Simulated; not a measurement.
# ¹⁷O MAS NMR of SiO₂ at two fields

SiO₂, hexagonal, space group P6₄22 (No. 181). The field gradients at the nuclei come from a PBEsol calculation by the program. ¹⁷O has spin 5/2. Drawn is its central transition under fast spinning, to second order in the quadrupolar coupling, with 2.2 ppm of broadening; dotted lines mark the isotropic shift.

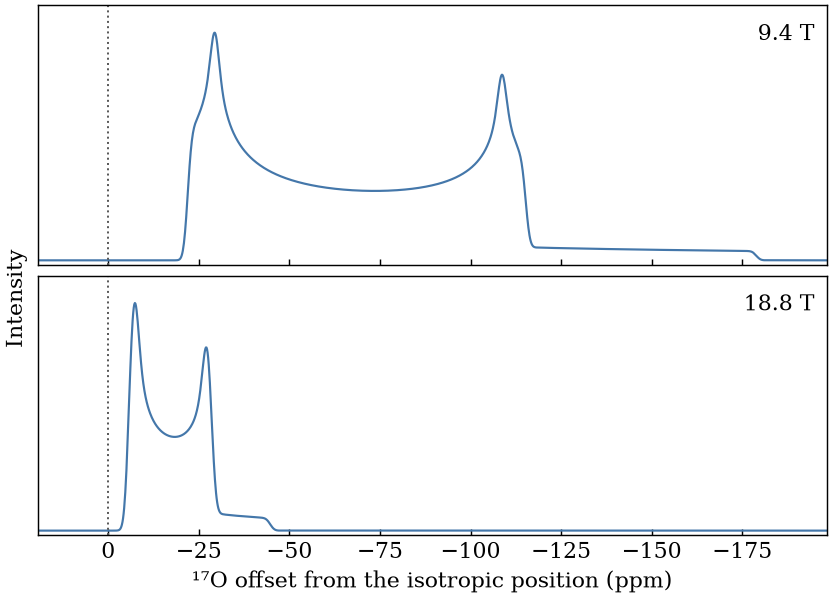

| site | neighbours | atoms in the computed cell | C_Q (MHz) | η |
| --- | --- | --- | --- | --- |
| O | the bridge Si–O–Si (angle 153°) | 6 | 5.92 | 0.07 |

The steps and horns of the line aren't separate sites; they belong to crystallites turned differently against the field. In silica, couplings of ¹⁷O computed this way come out about a tenth above measured ones. The second-order effect pulls the line to the right of its isotropic position, the centre of gravity of O by 71.6 ppm at 9.4 T and by 17.9 ppm at 18.8 T. In ppm it falls with the square of the field, so the width shrinks by the same factor, 4.0. This is not the usual form of SiO₂, which has the space group P3₁21.

Measured cost: 6.5 s on 4 threads of Intel Xeon Platinum 8488C (Sapphire Rapids), shared host (SCF and fields at the nuclei, PBEsol, SiO2, 9 atoms, k-mesh 4×4×3, cutoff 420 eV).
